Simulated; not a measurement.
# SrCl2 (Fm-3m), small polaron or free hole

Question: is an added hole in SrCl2 (Fm-3m) a free carrier or a small polaron? The trial puts it on a pair of Cl atoms pulled together. The model is a cell of 48 host atoms; several levels of theory are compared, with their cost.

Method: plane-wave PAW DFT, PBE0; relaxation of all atoms of a supercell at fixed charge in a uniform background; PAW set soft_1.

In doubt: the hybrid run may have settled on a false gap or state, so the values of those runs are not to be relied on; a hybrid run on one k-point, which bears on gaps, levels and energies.

## (1) Starting point

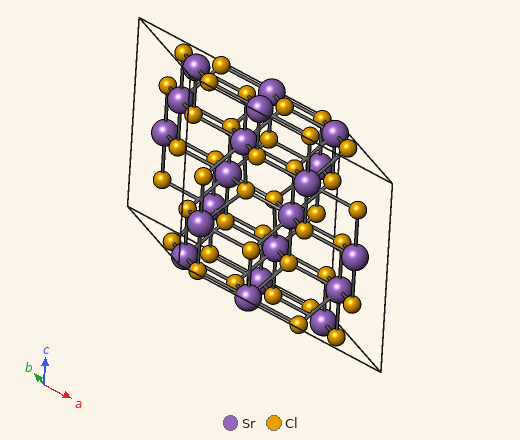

The starting structure, seen slightly off an axis (strontium purple, chlorine orange). Some periodic images of atoms are drawn too.

The cell holds 48 atoms: 16 Sr and 32 Cl. Its edges and angles: a = 11.965 Å, b = 11.965 Å, c = 11.965 Å, α = 109.5°, β = 109.5°, γ = 109.5°. It derives from SrCl2 (space group Fm-3m). Nearest the centre at fractional (0.375, 0.375, 0.250): Cl27 at 1.29 Å, Cl38 at 1.29 Å, Sr10 at 2.44 Å, Sr7 at 2.44 Å, Cl21 at 3.86 Å, Cl23 at 3.86 Å, Cl26 at 3.86 Å, Cl18 at 3.86 Å. The cell carries charge +1.

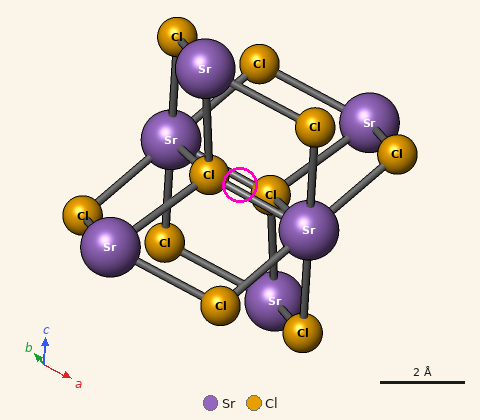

The atoms within 5 Å of the centre. A ring marks the centre wherever it is empty.

Known beforehand: the electronic dielectric constant, 3.01, and the static one, 7.80, computed on the host (DFPT, PBEsol).

The cell's shortest repeat is 12.0 Å.

The centre named in tables marks the trial (a pair of Cl atoms pulled together), and distances without another origin count from it. The distances above are those of the displaced start.

## (2) Relaxation with the hole, PBE0

Semilocal functionals spread an added carrier through self-interaction, so the relaxation is made with exact exchange mixed in. The share of exact exchange was chosen, not fitted; 1/ε∞ of the host is 0.33. A carrier doesn't trap itself from the perfect lattice, where equivalent sites compete, so the atoms around the trial site start displaced and the spin starts there. The total moment is locked to that of one carrier.

The input, qp1_M1_trap.hrelax/input.yaml:

```yaml
crystal:
  lattice:
    - [-6.9078792, 6.9078792, 6.9078792]
    - [6.9078792, -6.9078792, 6.9078792]
    - [6.9078792, 6.9078792, -6.9078792]
  atoms:
    - { symbol: Sr, position: [0.0, 0.0, 0.0] }
    - { symbol: Sr, position: [0.0, 0.25, 0.75] }
    - { symbol: Sr, position: [0.0, 0.5, 0.5] }
    - { symbol: Sr, position: [0.0, 0.75, 0.25] }
    - { symbol: Sr, position: [0.25, 0.0, 0.75] }
    - { symbol: Sr, position: [0.25, 0.25, 0.5] }
    - { symbol: Sr, position: [0.25, 0.5, 0.25] }
    - { symbol: Sr, position: [0.25, 0.75, 0.0] }
    - { symbol: Sr, position: [0.5, 0.0, 0.5] }
    - { symbol: Sr, position: [0.5, 0.25, 0.25] }
    - { symbol: Sr, position: [0.5, 0.5, 0.0] }
    - { symbol: Sr, position: [0.5, 0.75, 0.75] }
    - { symbol: Sr, position: [0.75, 0.0, 0.25] }
    - { symbol: Sr, position: [0.75, 0.25, 0.0] }
    - { symbol: Sr, position: [0.75, 0.5, 0.75] }
    - { symbol: Sr, position: [0.75, 0.75, 0.5] }
    - { symbol: Cl, position: [0.0, 0.0, 0.25] }
    - { symbol: Cl, position: [0.0, 0.25, 0.0] }
    - { symbol: Cl, position: [0.0, 0.5, 0.75] }
    - { symbol: Cl, position: [0.0, 0.75, 0.5] }
    - { symbol: Cl, position: [0.25, 0.0, 0.0] }
    - { symbol: Cl, position: [0.25, 0.25, 0.75] }
    - { symbol: Cl, position: [0.25, 0.5, 0.5] }
    - { symbol: Cl, position: [0.25, 0.75, 0.25] }
    - { symbol: Cl, position: [0.5, 0.0, 0.75] }
    - { symbol: Cl, position: [0.5, 0.25, 0.5] }
    - { symbol: Cl, position: [0.468152, 0.468152, 0.25], spin: 0.5 }
    - { symbol: Cl, position: [0.5, 0.75, 0.0] }
    - { symbol: Cl, position: [0.75, 0.0, 0.5] }
    - { symbol: Cl, position: [0.75, 0.25, 0.25] }
    - { symbol: Cl, position: [0.75, 0.5, 0.0] }
    - { symbol: Cl, position: [0.75, 0.75, 0.75] }
    - { symbol: Cl, position: [0.0, 0.0, 0.75] }
    - { symbol: Cl, position: [0.0, 0.25, 0.5] }
    - { symbol: Cl, position: [0.0, 0.5, 0.25] }
    - { symbol: Cl, position: [0.0, 0.75, 0.0] }
    - { symbol: Cl, position: [0.25, 0.0, 0.5] }
    - { symbol: Cl, position: [0.281848, 0.281848, 0.25], spin: 0.5 }
    - { symbol: Cl, position: [0.25, 0.5, 0.0] }
    - { symbol: Cl, position: [0.25, 0.75, 0.75] }
    - { symbol: Cl, position: [0.5, 0.0, 0.25] }
    - { symbol: Cl, position: [0.5, 0.25, 0.0] }
    - { symbol: Cl, position: [0.5, 0.5, 0.75] }
    - { symbol: Cl, position: [0.5, 0.75, 0.5] }
    - { symbol: Cl, position: [0.75, 0.0, 0.0] }
    - { symbol: Cl, position: [0.75, 0.25, 0.75] }
    - { symbol: Cl, position: [0.75, 0.5, 0.5] }
    - { symbol: Cl, position: [0.75, 0.75, 0.25] }
  host:
    repeats: [1, 1, 1]
    atoms:
      - { symbol: Sr, position: [0.0, 0.0, 0.0] }
      - { symbol: Sr, position: [0.0, 0.25, 0.75] }
      # ... 46 more atoms of the perfect host
total_charge: 1
basis:
  ecutwfc: 420
  xc_grid: 2
hamiltonian:
  xc: pbe0
  pseudopotentials: { kind: paw, paw: { folder: soft_1 } }
kpoints:
  mp_grid: { grid: [1, 1, 1] }
magnetization:
  spin_polarized: true
  initial_magnetization: 1
  spin_locking: { lock_magnetization: hard }
scf:
  occupations: { method: fixed }
  max_iter: 100
output:
  forces: true
  charged_corrections:
    epsilon: 3.01
    static_epsilon: 7.8
    defect_position: [0.375, 0.375, 0.25]
relax:
  f_tol: 0.03
  max_steps: 45
  random_displacement: { amplitude: 0.02, seed: 822 }
checkpoint:
  write: "../qp1_M1_trap.hrelax.run"
  compress: false
  write_wavefunctions: true
  write_every: 100000
```

Launch:

```bash
$ dft run input.yaml --threads 8 --pin off --max-ram 17899MiB --backend cpu --events-out ev --progress --plain --runs-dir out
```

Numbers of over 12 decimals in the logs are rounded to 6 here.

Output:

```text
[... repeated set-up lines and file paths are left out, and long positions are rounded to six places ...]
Engine: dft, aarch64-unknown-linux-gnu
Pseudopotentials: kind: paw
Pseudopotential: Sr, paw, valence charge 10, recommended cutoff 420 eV (normal), soft_1/Sr.paw
Pseudopotential: Cl, paw, valence charge 7, recommended cutoff 420 eV (normal), soft_1/Cl.paw
Functional definition: PBE0
  parameter a = 0.25
  parameter kappa = 0.804
  parameter beta = 0.066725
  exchange = (1 - a)*pbe_x(kappa = kappa, mu = beta*pi^2/3) + a*exact_x
  correlation = pbe_c(beta = beta)
davidson cushion auto → on  (no smearing: the cushion is to keep the highest requested band from converging to the state above it; pin scf.eigensolver.cushion to override)
Crystal: 48 atoms, lattice volume = 1318.543 Å³
Basis set: ecut = 420 eV, 25699 PW (Γ), exchange–correlation on 160×160×160 points (8 copies of the dense FFT grid, shifted against one another)
Bands: 240, of which v1, the nominal top of the filled ones, is band 192 counted from 1 (191 counted from 0)
Symmetry: 1 space group operations
k-points: 1
Non-local potential: Sr, projectors of the file, l = 0: 3, l = 1: 2, l = 2: 2
Non-local potential: Cl, projectors of the file, l = 0: 2, l = 1: 2, l = 2: 1
PAW form: soft (Blöchl's): semilocal exchange-correlation on the pseudo side does not see the compensation charge
PAW frozen core: Sr, regenerated for the run's functional, and the local potential with it (the file was generated under x = pbe(κ = 0.804, μ = 0.219515), c = pbe(β = 0.066725))
PAW frozen core: Cl, regenerated for the run's functional, and the local potential with it (the file was generated under x = pbe(κ = 0.804, μ = 0.219515), c = pbe(β = 0.066725))
PAW one-centre angular grid: Sr, 110 points (default); XC on 64 Gauss nodes
PAW one-centre angular grid: Cl, 110 points (default); XC on 64 Gauss nodes
Initial density: superposition of atomic densities (chi_scale 0.1, normalization cell, long waves kept (reshape's long-wave potential 0.04 eV rms))
Starting moments: Σ|m| = 1 μB on 2 of 48 sites
Initial wavefunctions: pseudopotential atomic-orbital guess
Functional: x = pbe(κ = 0.804, μ = 0.219515), c = pbe(β = 0.066725), warm-up for x = 0.75 pbe(κ = 0.804, μ = 0.219515) + 0.25 exact, c = pbe(β = 0.066725)
iter 1 solved again at ethr=1.13e-2 eV; its pass at ethr=1.00e-1 eV (dr2=4.31e1 eV) is discarded
SCF iter   1: F=—  HF=-91392.341122 eV  |F-HF|=—  |Δ(HF+E_count)|=         —  Δρ=2.13e-2 (↑2.09e-2 ↓2.13e-2)  dr2=4.53e1  dr2_m=7.14e-2  M=1.000 μB ∫|m|=1.043 μB  β_m=0.30  ethr=1.13e-2  ⟨swp⟩=9.0  Hψ=3083  notcnv=0
preconditioner: auto → none  [insulator: Δε(μ)=0.723 eV  Ē_g=13.246 eV  n_scr=224 (ndim 8)  ℏωp=19.2 eV  f_vac=0.010]
SCF iter   2: F=—  HF=-91377.011590 eV  |F-HF|=—  |Δ(HF+E_count)|=    1.53e1  Δρ=1.15e-2 (↑9.76e-3 ↓1.15e-2)  dr2=1.11e1  dr2_m=1.26e-1  M=1.000 μB ∫|m|=1.090 μB  β_m=0.39  ethr=1.13e-2  ⟨swp⟩=4.5  Hψ=1193  notcnv=0
SCF iter   3: F=—  HF=-91375.500618 eV  |F-HF|=—  |Δ(HF+E_count)|=    1.51e0  Δρ=8.80e-3 (↑5.26e-3 ↓8.80e-3)  dr2=7.28e0  dr2_m=8.97e-2  M=1.000 μB ∫|m|=1.091 μB  β_m=0.33  ethr=2.90e-3  ⟨swp⟩=10.0  Hψ=1464  notcnv=0
SCF iter   4: F=—  HF=-91373.747833 eV  |F-HF|=—  |Δ(HF+E_count)|=    1.75e0  Δρ=5.51e-3 (↑2.98e-3 ↓5.51e-3)  dr2=1.61e0  dr2_m=5.80e-2  M=1.000 μB ∫|m|=1.077 μB  β_m=0.66  ethr=1.90e-3  ⟨swp⟩=4.5  Hψ=1200  notcnv=0
SCF iter   5: F=—  HF=-91374.448761 eV  |F-HF|=—  |Δ(HF+E_count)|=   7.01e-1  Δρ=8.36e-3 (↑1.17e-3 ↓8.36e-3)  dr2=3.55e0  dr2_m=1.74e-1  M=1.000 μB ∫|m|=1.152 μB  β_m=0.55  ethr=4.20e-4  ⟨swp⟩=6.5  Hψ=1459  notcnv=0
SCF iter   6: F=—  HF=-91374.032437 eV  |F-HF|=—  |Δ(HF+E_count)|=   4.16e-1  Δρ=6.58e-3 (↑5.65e-4 ↓6.58e-3)  dr2=2.02e0  dr2_m=1.17e-1  M=1.000 μB ∫|m|=1.138 μB  β_m=0.51  ethr=4.20e-4  ⟨swp⟩=4.0  Hψ=1131  notcnv=0
SCF iter   7: F=—  HF=-91373.763665 eV  |F-HF|=—  |Δ(HF+E_count)|=   2.69e-1  Δρ=4.67e-3 (↑3.74e-4 ↓4.67e-3)  dr2=1.03e0  dr2_m=6.48e-2  M=1.000 μB ∫|m|=1.112 μB  β_m=0.59  ethr=4.20e-4  ⟨swp⟩=4.0  Hψ=1109  notcnv=0  defer=1
SCF iter   8: F=—  HF=-91373.733913 eV  |F-HF|=—  |Δ(HF+E_count)|=   2.98e-2  Δρ=3.29e-3 (↑3.53e-4 ↓3.29e-3)  dr2=5.24e-1  dr2_m=3.01e-2  M=1.000 μB ∫|m|=1.093 μB  β_m=0.45  ethr=2.70e-4  ⟨swp⟩=5.0  Hψ=1156  notcnv=0
SCF iter   9: F=—  HF=-91373.697360 eV  |F-HF|=—  |Δ(HF+E_count)|=   3.66e-2  Δρ=1.94e-3 (↑1.80e-4 ↓1.94e-3)  dr2=1.79e-1  dr2_m=1.06e-2  M=1.000 μB ∫|m|=1.087 μB  β_m=0.68  ethr=1.37e-4  ⟨swp⟩=2.0  Hψ=1056  notcnv=0
SCF iter  10: F=—  HF=-91373.687556 eV  |F-HF|=—  |Δ(HF+E_count)|=   9.80e-3  Δρ=9.22e-4 (↑7.44e-5 ↓9.22e-4)  dr2=3.64e-2  dr2_m=2.62e-3  M=1.000 μB ∫|m|=1.087 μB  β_m=0.61  ethr=4.68e-5  ⟨swp⟩=3.0  Hψ=1090  notcnv=0
iter 11 solved again at ethr=5.34e-7 eV; its pass at ethr=9.50e-6 eV (dr2=2.05e-3 eV) is discarded
SCF iter  11: F=—  HF=-91373.685764 eV  |F-HF|=—  |Δ(HF+E_count)|=   1.79e-3  Δρ=2.20e-4 (↑4.40e-5 ↓2.20e-4)  dr2=2.06e-3  dr2_m=1.44e-4  M=1.000 μB ∫|m|=1.087 μB  β_m=0.57  ethr=5.34e-7  ⟨swp⟩=6.0  Hψ=2331  notcnv=0  defer=19
SCF iter  12: F=—  HF=-91373.685665 eV  |F-HF|=—  |Δ(HF+E_count)|=   9.92e-5  Δρ=1.78e-4 (↑2.18e-5 ↓1.78e-4)  dr2=1.50e-3  dr2_m=1.03e-4  M=1.000 μB ∫|m|=1.087 μB  β_m=0.55  ethr=5.34e-7  ⟨swp⟩=3.5  Hψ=1151  notcnv=0
SCF iter  13: F=—  HF=-91373.685517 eV  |F-HF|=—  |Δ(HF+E_count)|=   1.47e-4  Δρ=9.17e-5 (↑1.05e-5 ↓9.17e-5)  dr2=4.09e-4  dr2_m=2.67e-5  M=1.000 μB ∫|m|=1.088 μB  β_m=0.55  ethr=3.91e-7  ⟨swp⟩=2.0  Hψ=1056  notcnv=0
SCF iter  14: F=—  HF=-91373.687364 eV  |F-HF|=—  |Δ(HF+E_count)|=   1.85e-3  Δρ=3.63e-5 (↑7.37e-6 ↓3.63e-5)  dr2=6.42e-5  dr2_m=4.38e-6  M=1.000 μB ∫|m|=1.088 μB  β_m=0.50  ethr=1.07e-7  ⟨swp⟩=3.0  Hψ=1120  notcnv=0
SCF iter  15: F=—  HF=-91373.687357 eV  |F-HF|=—  |Δ(HF+E_count)|=   6.38e-6  Δρ=1.94e-5 (↑3.82e-6 ↓1.94e-5)  dr2=1.40e-5  dr2_m=1.34e-6  M=1.000 μB ∫|m|=1.088 μB  β_m=0.57  ethr=1.68e-8  ⟨swp⟩=4.5  Hψ=1241  notcnv=0
SCF iter  16: F=—  HF=-91373.687357 eV  |F-HF|=—  |Δ(HF+E_count)|=   5.23e-7  Δρ=5.63e-6 (↑1.59e-6 ↓5.63e-6)  dr2=9.41e-7  dr2_m=1.32e-7  M=1.000 μB ∫|m|=1.088 μB  β_m=0.53  ethr=3.64e-9  ⟨swp⟩=4.0  Hψ=1112  notcnv=0
SCF iter  17: F=—  HF=-91373.687357 eV  |F-HF|=—  |Δ(HF+E_count)|=   5.12e-8  Δρ=2.18e-6 (↑9.44e-7 ↓2.18e-6)  dr2=1.83e-7  dr2_m=2.25e-8  M=1.000 μB ∫|m|=1.088 μB  β_m=0.46  ethr=2.46e-10  ⟨swp⟩=5.5  Hψ=1332  notcnv=0
SCF iter  18: F=-91373.687357 eV  HF=-91373.687357 eV  |F-HF|=1.48e-8  |Δ(HF+E_count)|=   1.73e-8  Δρ=7.70e-7 (↑4.93e-7 ↓7.70e-7)  dr2=2.06e-8  dr2_m=3.16e-9  M=1.000 μB ∫|m|=1.088 μB  ethr=4.78e-11  ⟨swp⟩=5.5  Hψ=1294  notcnv=0
SCF 1 converged in 18 iterations: F = -91373.687357 eV  dr2 = 2.06e-8
[...]
SCF iter   4: F=—  HF=-91445.329842 eV  |F-HF|=—  |Δ(HF+E_count)|=   2.19e-3  Δρ=5.20e-5 (↑5.12e-5 ↓5.20e-5)  dr2=9.32e-5  dr2_m=1.46e-6  M=1.000 μB ∫|m|=1.111 μB  β_m=0.56  ethr=2.28e-8  ⟨swp⟩=4.0  Hψ=2513  notcnv=0
SCF iter   5: F=—  HF=-91445.329820 eV  |F-HF|=—  |Δ(HF+E_count)|=   2.23e-5  Δρ=2.33e-5 (↑2.29e-5 ↓2.33e-5)  dr2=1.41e-5  dr2_m=4.50e-7  M=1.000 μB ∫|m|=1.111 μB  β_m=0.69  ethr=2.28e-8  ⟨swp⟩=6.5  Hψ=1233  notcnv=0  defer=1
SCF iter   6: F=-91445.329818 eV  HF=-91445.329819 eV  |F-HF|=9.83e-7  |Δ(HF+E_count)|=   1.40e-6  Δρ=3.85e-6 (↑3.85e-6 ↓3.80e-6)  dr2=1.36e-6  dr2_m=3.51e-8  M=1.000 μB ∫|m|=1.111 μB  ethr=3.63e-9  ⟨swp⟩=6.5  Hψ=1451  notcnv=0  defer=3
SCF 12 stopped early in 6 iterations: F = -91445.329818 eV  dr2 = 1.36e-6
  Residual-converged pass: ⟨swp⟩=3.5  Hψ=1309  notcnv=0  max |occ|·‖R‖ = 5.1e-6 eV (tolerance 6.7e-6 eV)  dr2=1.36e-6  dr2_m=3.56e-8  dr2_onsite=3.51e-8  max |Δocc| = 0.0e0
hybrid outer 1: dexx = +1.648e-1 eV, tail = 5.40e-5 eV
SCF iter   1: F=—  HF=-91445.326486 eV  |F-HF|=—  |Δ(HF+E_count)|=         —  Δρ=1.53e-5 (↑1.53e-5 ↓1.50e-5)  dr2=1.22e-5  dr2_m=1.15e-8  M=1.000 μB ∫|m|=1.111 μB  β_m=0.30  ethr=7.05e-8  ⟨swp⟩=5.5  Hψ=1303  notcnv=0
SCF iter   2: F=—  HF=-91445.326486 eV  |F-HF|=—  |Δ(HF+E_count)|=   3.06e-7  Δρ=1.12e-5 (↑1.12e-5 ↓1.09e-5)  dr2=6.52e-6  dr2_m=8.99e-9  M=1.000 μB ∫|m|=1.111 μB  β_m=0.59  ethr=3.04e-9  ⟨swp⟩=7.0  Hψ=1167  notcnv=0  defer=1
SCF iter   3: F=—  HF=-91445.326485 eV  |F-HF|=—  |Δ(HF+E_count)|=   1.24e-6  Δρ=6.74e-6 (↑6.67e-6 ↓6.74e-6)  dr2=2.92e-6  dr2_m=1.24e-9  M=1.000 μB ∫|m|=1.111 μB  β_m=0.54  ethr=1.70e-9  ⟨swp⟩=7.0  Hψ=1419  notcnv=0  defer=1
SCF iter   4: F=—  HF=-91445.326484 eV  |F-HF|=—  |Δ(HF+E_count)|=   1.39e-6  Δρ=2.74e-6 (↑2.68e-6 ↓2.74e-6)  dr2=4.43e-7  dr2_m=7.58e-10  M=1.000 μB ∫|m|=1.111 μB  β_m=0.69  ethr=7.15e-10  ⟨swp⟩=4.5  Hψ=1085  notcnv=0  defer=5
SCF iter   5: F=-91445.326484 eV  HF=-91445.326484 eV  |F-HF|=3.09e-9  |Δ(HF+E_count)|=   2.26e-7  Δρ=2.84e-7 (↑2.72e-7 ↓2.84e-7)  dr2=4.39e-9  dr2_m=1.85e-10  M=1.000 μB ∫|m|=1.111 μB  ethr=1.11e-10  ⟨swp⟩=5.0  Hψ=1316  notcnv=0  defer=6
SCF 13 converged in 5 iterations: F = -91445.326484 eV  dr2 = 4.39e-9
  Residual-converged pass: ⟨swp⟩=3.0  Hψ=976  notcnv=0  max |occ|·‖R‖ = 2.8e-6 eV (tolerance 2.8e-6 eV)  dr2=4.33e-9  dr2_m=1.87e-10  dr2_onsite=1.22e-10  max |Δocc| = 0.0e0
hybrid outer 2: dexx = +3.526e-6 eV, tail = 1.94e-8 eV, Δε = 6.66e-4 eV (about 1.12e-5 eV left of the loop's levels), ΔF = 2.87e-2 eV/Å (tail 1.99e-3)
the search or the solves at the SCF's close seem to have found levels that the self-consistency loop had missed (the run counts 1). By its estimate they hold under 1e-12 electrons; where the run keeps them, the occupations were computed again with them
this state was not tested for a lower state beside it, because the functional holds exact exchange (a hybrid, or Hartree-Fock), whose exchange loop this test does not read (fock_operator); [...]
relax step   5: F+E_penalty+E_count = -91445.32648358 eV  Δ(F+E_penalty+E_count) = -3.987e-3 eV  max|allowed force component| = 1.642e-2 eV/Å  Δτ_max = 0.0125 Å  (11 SCF iters, accepted)
hybrid SCF converged: 2 outer / 11 inner (+0 warm-up), last move |dexx| = 3.53e-6 eV, tail = 1.94e-8 eV
Magnetization: 1.0000 μB (192.0000 up, 191.0000 down)
Absolute magnetization: 1.1121 μB (∫|ρ↑−ρ↓|, with the PAW one-centre terms)
Spin contamination: 0.0047 ħ² per cell (⟨S²⟩ above its minimum at these occupations)
Per-site moments (μB) at R_I (Å): [(0.000517782, 1.198314), (7.764008471408232e-6, 1.226975), (-2.5940948396162103e-5, 1.226482), [... 45 left out ...]
Free energy (F): -91445.326484 eV
Harris-Foulkes:  -91445.326484 eV  (|F-HF|=3.09e-9)
Internal energy: -91445.326484 eV  (E = F + TS)
E sigma→0 (E₀):  -91445.326484 eV
Fermi energy:    2.082237 (↑ 2.082237, ↓ 2.064257) eV
--- Per-component energies (eV) ---
  E_band       = -2992.856465
  E_kinetic    = 8638.717233
  E_local      = -18756.547287  (includes V_loc(G=0)·N_el)
  E_nonlocal   = 4711.399476
  E_hartree    = 5092.790880
  E_xc         = -4828.344293
  E_vxc        = -4827.970691  (∫ρ·V_xc dr)
  E_exx        = -1026.922417  (= α·E_x^exact, valence–valence)
  E_paw        = -64622.217960  (= ΣΔE_a)
  E_vpaw       = -890.195284  (= ΣTr[D̂ρ^β])
  E_aug_tail   = 0.003198  (compensation charges beyond the density's cutoff)
  E_ewald      = -20645.147162
  E_core_change = -9.058151  (= ΣΔE_core)
  E_smearing   = -0.000000  (= −TS)
  E_closure    = -0.000000  (closes the sum)
  E_deformation_potential = 11.880202  (in the stress; not in F)
  Σ components = -91445.326484   (vs F -91445.326484, Δ=0.00e0)
--- Forces (eV/Å), atoms counted from 1 ---
  atom   1  Sr     0.00705328     0.00471126    -0.00510321
  atom   2  Sr    -0.00970308    -0.00568774    -0.00160523
  [... 4 atoms left out ...]
  atom   7  Sr    -0.01480337     0.01585498    -0.00076861
  [... 2 atoms left out ...]
  atom  10  Sr     0.01642430    -0.01504745    -0.00010160
  [... 7 atoms left out ...]
  atom  18  Cl     0.00807484    -0.00288002    -0.00050363
  [... 2 atoms left out ...]
  atom  21  Cl    -0.00243549     0.00961688     0.00139950
  [... 1 atom left out ...]
  atom  23  Cl     0.00491635    -0.00995493     0.00369096
  [... 2 atoms left out ...]
  atom  26  Cl    -0.01070992     0.00332380     0.00175170
  atom  27  Cl    -0.00001531     0.00031022    -0.01085566
  [... 10 atoms left out ...]
  atom  38  Cl     0.00169480    -0.00037637     0.01071335
  [... 3 atoms left out ...]
  atom  42  Cl    -0.00408008     0.01098205    -0.00180093
  [... 1 atom left out ...]
  atom  44  Cl     0.00331551    -0.00937271    -0.00060859
  [... 4 atoms left out ...]
  max |Σ_I F_I| component: 2.10e-4 eV/Å
--- Charged-cell corrections in eV (Makov–Payne, q = +1.000 e, ε = 7.800) ---
  F (periodic)     = -91445.326484  (uncorrected; the corrections below are reported, never added to it)
  E_corr1          = +0.243143  (monopole, q²α_M/2εL)
  F Makov-Payne    = -91445.083340  (F + E_corr1; no measured alignment; for a localised charge, not one spread in a band: unchecked)
  no potential alignment in this run, which stands beside a crystal: run the host's input off dft write-host-input, and read the two finished runs by dft place-levels (neither reads a slab, a wire or a sheet, whose cell leaves a vacuum)
--- Band table (eV) ---
  k-point 0 ↑: bands = ["-32.7246", "-32.7233", "-32.7230", "-32.7218", [... 210 left out ...] "11.2394", "11.2781", "11.2911", "11.2955"]
  k-point 0 ↓: bands = ["-32.7241", "-32.7228", "-32.7224", "-32.7213", [... 210 left out ...] "11.2640", "11.2798", "11.2916", "11.2954"]
  guard bands above this table: 22 of the run's 240 bands. The solve was not asked for them (output.publish_guard_bands: true or output.eigenvalues: true publishes all)
--- Relaxed structure (5 steps of the walk, 5 accepted, 0 SCFs on fresh bases) ---
  F+E_penalty+E_count = -91445.32648358 eV   max|allowed force component| = 1.642e-2 eV/Å
  atoms:
    - { symbol: Sr, position: [-0.007870, -0.007858, -0.010929] }
    - { symbol: Sr, position: [0.001077, 0.253072, 0.754041] }
    [... 4 atoms left out ...]
    - { symbol: Sr, position: [0.234322, 0.515986, 0.250224] }
    [... 2 atoms left out ...]
    - { symbol: Sr, position: [0.515924, 0.234278, 0.250171] }
    [... 7 atoms left out ...]
    - { symbol: Cl, position: [0.002141, 0.252245, 0.007152] }
    [... 2 atoms left out ...]
    - { symbol: Cl, position: [0.252009, 0.001934, 0.006907] }
    [... 1 atom left out ...]
    - { symbol: Cl, position: [0.245214, 0.495010, 0.493243] }
    [... 2 atoms left out ...]
    - { symbol: Cl, position: [0.495218, 0.245319, 0.493410] }
    - { symbol: Cl, position: [0.468991, 0.469069, 0.250299] }
    [... 10 atoms left out ...]
    - { symbol: Cl, position: [0.281301, 0.281178, 0.250004] }
    [... 3 atoms left out ...]
    - { symbol: Cl, position: [0.504975, 0.255141, 0.007121] }
    [... 1 atom left out ...]
    - { symbol: Cl, position: [0.498135, 0.748245, 0.493443] }
    [... 4 atoms left out ...]
```

Run time: 5.8 min. Hardware: 8 threads of Arm Neoverse V2, shared host; peak memory 2.9 GiB.

[end of part 1 of 2]

[Logs are printed without paths, hosts, clocks, repeated set-up lines and the standing remarks that a program may print on its own settings, such as how far it seeks lower states.]

[Hosts, paths, dates, database ids (printed as entryN), source tags and the programs' standing remarks are cut or masked in the printed files.]

[For some hosts the program warned that the k-mesh of the response run may be too coarse for force constants and the static dielectric constant; such warnings are not shown here.]
